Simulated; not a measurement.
# Magnetic state of NiI2 from several starts, part 2 of 2

A self-consistent run ends on one state, which hangs on the start. Several orders of NiI2 are therefore started and their energies compared.

Plane-wave spin-polarised DFT; first run at PBEsol with U = 6 eV on Ni d; each input names its own settings.

So far, largest site moment (μB): step 2 (start 1: ferro +) 1.49.

The database entry behind the starting cell differs from later determinations by our own check (an axis about 0.9 % short against later determinations), so it need not match the best structure at ambient conditions.

In doubt: couplings from runs with rigid moments are approximate, which bears on exchange couplings and what follows from them.

## (3) Run 2 (antiferro q=(0,0,1/2) +−)

Level of this step: PBEsol with U = 6 eV on Ni d; plane-wave spin-polarised DFT, collinear, PAW, self-consistent single point; PAW set soft_1.

Wavevectors q are in fractions of the reciprocal vectors of the first cell as typed.

Now an order with opposed moments, at the same cutoff and smearing.

To compare like with like, the orbital state of the lowest run so far is carried over.

The cell is doubled to 6 atoms to hold this order.

File input.yaml:

```yaml
crystal:
  lattice:
    - [1.946, 1.1235236238, 6.5446666667]
    - [-1.946, 1.1235236238, 6.5446666667]
    - [0.0, -4.4940944954, 13.0893333334]
  atoms:
    - { symbol: Ni, position: [0.0, 0.0, 0.0], spin: 2.0 }
    - { symbol: Ni, position: [0.0, 0.0, 0.5], spin: -2.0 }
    - { symbol: I, position: [0.25, 0.25, 0.125] }
    - { symbol: I, position: [0.25, 0.25, 0.625] }
    - { symbol: I, position: [0.75, 0.75, 0.375] }
    - { symbol: I, position: [0.75, 0.75, 0.875] }
magnetization:
  spin_polarized: true
kpoints:
  mp_grid: { grid: [8, 8, 4] }
hamiltonian:
  xc: pbesol
  hubbard:
    occupation_matrices:
      a0_more:
        matrix:
          - [0.9967, 0.0, 0.0, 0.0, 0.0]
          - [0.0, 0.9975, 0.0, 0.0, -0.0004]
          - [0.0, 0.0, 0.9975, -0.0004, 0.0]
          - [0.0, 0.0, -0.0004, 0.9968, 0.0]
          - [0.0, -0.0004, 0.0, 0.0, 0.9968]
      a0_less:
        matrix:
          - [0.9937, 0.0, 0.0, 0.0, 0.0]
          - [0.0, 0.5081, 0.0, 0.0, 0.3269]
          - [0.0, 0.0, 0.5081, 0.3269, 0.0]
          - [0.0, 0.0, 0.3269, 0.7735, 0.0]
          - [0.0, 0.3269, 0.0, 0.0, 0.7735]
    sites:
      - { site: 0, l: d, u_eff: 6.0, starting_ns: [{ spin: up, occupation_matrix: a0_more }, { spin: down, occupation_matrix: a0_less }] }
      - { site: 1, l: d, u_eff: 6.0, starting_ns: [{ spin: up, occupation_matrix: a0_less }, { spin: down, occupation_matrix: a0_more }] }
    projectors: ortho-atomic
  pseudopotentials: { kind: paw, paw: { folder: soft_1 }, xc_functional: pbe }
scf:
  occupations: { method: fermi_dirac, width: 0.05 }
  lower_state_search: "off"
checkpoint:
  write: ground.run
  compress: false
  write_wavefunctions: false
  write_every: 100000
```

Command:

```bash
dft run input.yaml --threads 4 --pin off --max-ram 8192MiB --backend cpu --events-out ev --progress --plain --runs-dir out
```

Numbers of over 12 decimals in the logs are rounded to 6 here.

What it wrote:

```text
[...]
Crystal: 6 atoms, lattice volume = 171.709 Å³
Basis set: ecut = 420 eV, 3379 PW (Γ)
Bands: 65, of which v1, the nominal top of the filled ones, is band 52 counted from 1 (51 counted from 0)
Symmetry: 4 space group operations
[...]
k-points: 78 of 256
[...]
Starting moments: Σ|m| = 4 μB on 2 of 6 sites
Starting magnetic order: antiferromagnet; a translation exchanges its spin sublattices: spin-degenerate at every k-point
[...]
SCF iter   1: F=—  HF=-41347.260454 eV  |F-HF|=—  |Δ(HF+E_count)|=         —  Δρ=1.42e-1 (↑1.42e-1 ↓1.42e-1)  dr2=9.24e1  dr2_m=1.31e1  M=0.000 μB ∫|m|=0.734 μB  β_m=0.30  ethr=3.10e-3  ⟨swp⟩=7.5  Hψ=21152  notcnv=0  defer=116
[...]
SCF iter  17: F=-41336.660016 eV  HF=-41336.660016 eV  |F-HF|=8.16e-9  |Δ(HF+E_count)|=   2.20e-7  Δρ=2.15e-6 (↑2.15e-6 ↓2.15e-6)  dr2=7.15e-9  dr2_m=3.50e-9  M=0.000 μB ∫|m|=3.645 μB  ethr=9.62e-11  ⟨swp⟩=1.9  Hψ=15303  notcnv=0
SCF 1 converged in 17 iterations: F = -41336.660016 eV  dr2 = 7.15e-9
[...]
SCF converged after 17 iterations
Magnetization: 0.0000 μB (52.0000 up, 52.0000 down)
Absolute magnetization: 3.6185 μB (∫|ρ↑−ρ↓|, with the PAW one-centre terms)
[...]
Per-site moments (μB) at R_I (Å): [(1.484935, 1.146591), (-1.484935, 1.146591), (0.053365, 1.146591), (-0.053365, 1.146591), (-0.053365, 1.146591), (0.053365, 1.146591)]
Free energy (F): -41336.660016 eV
[...]
Internal energy: -41336.660009 eV  (E = F + TS)
E sigma→0 (E₀):  -41336.660013 eV
Entropy (-TS):   -0.000007 eV (-0.001 meV/atom)
Fermi energy:    8.590948 eV
[...]
--- Specified on-site occupations, and those of the state reported ---
  electrons in the specified blocks: 17.0844 specified, 17.0933 found
  site 0 (l=d) ↓: largest change of an orbital's occupation 0.0143; electrons 3.5569 specified, 3.5625 found; spectral distance 0.0156
  site 1 (l=d) ↑: largest change of an orbital's occupation 0.0143; electrons 3.5569 specified, 3.5625 found; spectral distance 0.0156
[...]
Occupation matrices written to <dir>
```

The job ended after 24 s (4 threads of Arm Neoverse V2, shared host; peak memory 1.3 GiB).

Site moment by atom:

```csv
atom,site moment (μB)
Ni1,1.48
Ni2,-1.48
I3,0.05
I4,-0.05
I5,-0.05
I6,0.05
```

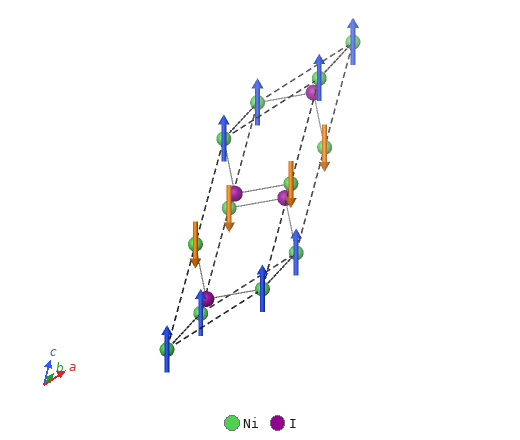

Site moment as arrows, the longest 1.48 μB. Up and down stand for the sign. Arrows give size and sign along the axis of quantisation, drawn up and down the page. The two directions have two colours. Bonds to atoms that aren't drawn are left out. Some periodic images of atoms are drawn too.

The run ends antiferromagnetic, with moments up to 1.48 μB, 0.939 meV an atom below the first run in free energy.

## (4) Order 3, typed as ferro +

A self-consistent run from these starting moments shows which magnetic state they lead to.

An open shell under U can end in several orbital states, so this order is run again from the occupation matrices of the lowest run so far.

File input.yaml:

```yaml
crystal:
  lattice:
    - [1.946, 1.1235236238, 6.5446666667]
    - [-1.946, 1.1235236238, 6.5446666667]
    - [0.0, -2.2470472477, 6.5446666667]
  atoms:
    - { symbol: Ni, position: [0.0, 0.0, 0.0], spin: 2.0 }
    - { symbol: I, position: [0.25, 0.25, 0.25] }
    - { symbol: I, position: [0.75, 0.75, 0.75] }
magnetization:
  spin_polarized: true
kpoints:
  mp_grid: { grid: [8, 8, 8] }
hamiltonian:
  xc: pbesol
  hubbard:
    occupation_matrices:
      a0_more:
        matrix:
          - [0.9965, 0.0, 0.0, -0.0001, 0.0]
          - [0.0, 0.9973, 0.0, 0.0, -0.0003]
          - [0.0, 0.0, 0.9974, -0.0003, 0.0]
          - [-0.0001, 0.0, -0.0003, 0.9966, 0.0]
          - [0.0, -0.0003, 0.0, 0.0, 0.9964]
      a0_less:
        matrix:
          - [0.9938, 0.0, 0.0017, -0.001, 0.0]
          - [0.0, 0.5207, 0.0, 0.0, 0.3222]
          - [0.0017, 0.0, 0.5045, 0.3315, 0.0]
          - [-0.001, 0.0, 0.3315, 0.769, 0.0]
          - [0.0, 0.3222, 0.0, 0.0, 0.7745]
    sites:
      - { site: 0, l: d, u_eff: 6.0, starting_ns: [{ spin: up, occupation_matrix: a0_more }, { spin: down, occupation_matrix: a0_less }] }
    projectors: ortho-atomic
  pseudopotentials: { kind: paw, paw: { folder: soft_1 }, xc_functional: pbe }
scf:
  occupations: { method: fermi_dirac, width: 0.05 }
  lower_state_search: "off"
checkpoint:
  write: ground.run
  compress: false
  write_wavefunctions: false
  write_every: 100000
```

What it wrote:

```text
Warning: crystal.symmetry: narrowed to the stabiliser of the occupation matrices — unitary ops 12 → 4; lowered by the specified shell (site 0, l: d); largest admitted image defect 4.4e-16, smallest excluded 1.2e-2 — at a splitting's scale: the group the occupation matrices' own texture admits
[...]
Crystal: 3 atoms, lattice volume = 85.855 Å³
[...]
Free energy (F): -20668.327192 eV
[...]
Internal energy: -20668.327177 eV  (E = F + TS)
E sigma→0 (E₀):  -20668.327185 eV
Entropy (-TS):   -0.000015 eV (-0.005 meV/atom)
Fermi energy:    8.575557 eV
[...]
--- Specified on-site occupations, and those of the state reported ---
  electrons in the specified blocks: 8.5467 specified, 8.5421 found
[...]
Occupation matrices written to <dir>
[key lines of the parts left out:]
SCF converged after 18 iterations
Magnetization: 2.0000 μB (27.0000 up, 25.0000 down)
```

Run time: 22 s. Hardware: 4 threads; peak memory 0.79 GiB; 83 s of CPU time.

Site moment by atom:

| atom | site moment (μB) |
| --- | --- |
| Ni1 | 1.49 |
| I2 | 0.16 |
| I3 | 0.16 |

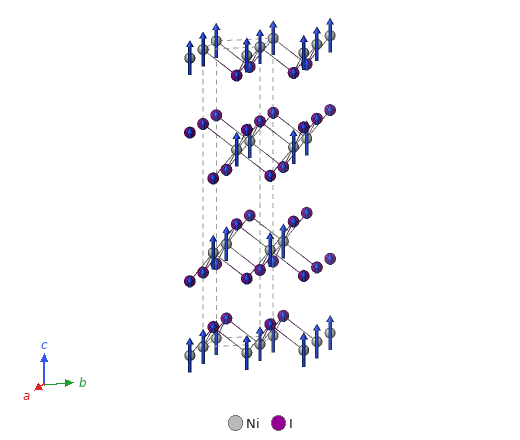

Site moment as arrows, the longest 1.49 μB. Up and down stand for the sign. Arrows give size and sign along the axis of quantisation, drawn up and down the page. Each arrow also spans its atom, so small moments look longer than they are. Bonds to atoms that aren't drawn are left out. 2×2×1 conventional cells are drawn. Some periodic images of atoms are drawn too.

The run ends ferromagnetic, with moments up to 1.49 μB.

It ends on the same state as the earlier run of this order.

## (5) Ranking

Lowest of the starts tried; no proof of the ground state. Ranking, by row:

```csv
typed order,final state,order kept,energy over the lowest (meV an atom),energy (meV a magnetic atom),largest moment (μB),net moment (μB a cell),atoms
"antiferro q=(0,0,1/2) +-",antiferromagnetic,yes,0,0,1.485,0,6
ferro +,ferromagnetic,yes,0.939,2.816,1.492,2,3
```

## (6) Outcome

```json
{
 "lowest state found": "antiferromagnetic (typed antiferro q=(0,0,1/2) +−)",
 "largest site moment in that state": "1.48 μB",
 "net moment a cell in that state": "0 μB",
 "next state": "ferromagnetic, 2.82 meV a magnetic atom higher"
}
```

In words: Of the runs that finished, the antiferromagnetic state from the start «antiferro q=(0,0,1/2) +−» lies lowest, with moments up to 1.48 μB, 2.8 meV a magnetic atom below the next, a ferromagnetic state. The moments on Ni change by no more than 1 % between the orders, so they keep their size. A coupling run on the lowest state with moments reads a negative rotation (-20 meV a cell at q = (0.00, 0.25, -0.50) of its cell, a point of a coarse mesh), so another order, collinear or not, may lie lower; for orders in the ranking the self-consistent energies outweigh this reading.

To bear in mind: Only 2 distinct collinear end states were compared; further patterns, canted and longer-period orders are not in the ranking. The cell is a database entry; whether it is the phase that this substance takes at low temperature was not checked, so the results belong to this structure alone. The program's own search for lower states was off in the run that this rests on.

[Logs and program files are shortened in this print: banners, set-up blocks, solver, clock and traceback lines can be left out without a mark of their own.]

[Logs are printed without paths, hosts, clocks, repeated set-up lines and the standing remarks that a program may print on its own settings, such as how far it seeks lower states.]

[Hosts, paths, dates, database ids (printed as entryN), source tags and the programs' standing remarks are cut or masked in the printed files.]

[Where a cell is said to come from a database of computed structures, the database is the Materials Project.]
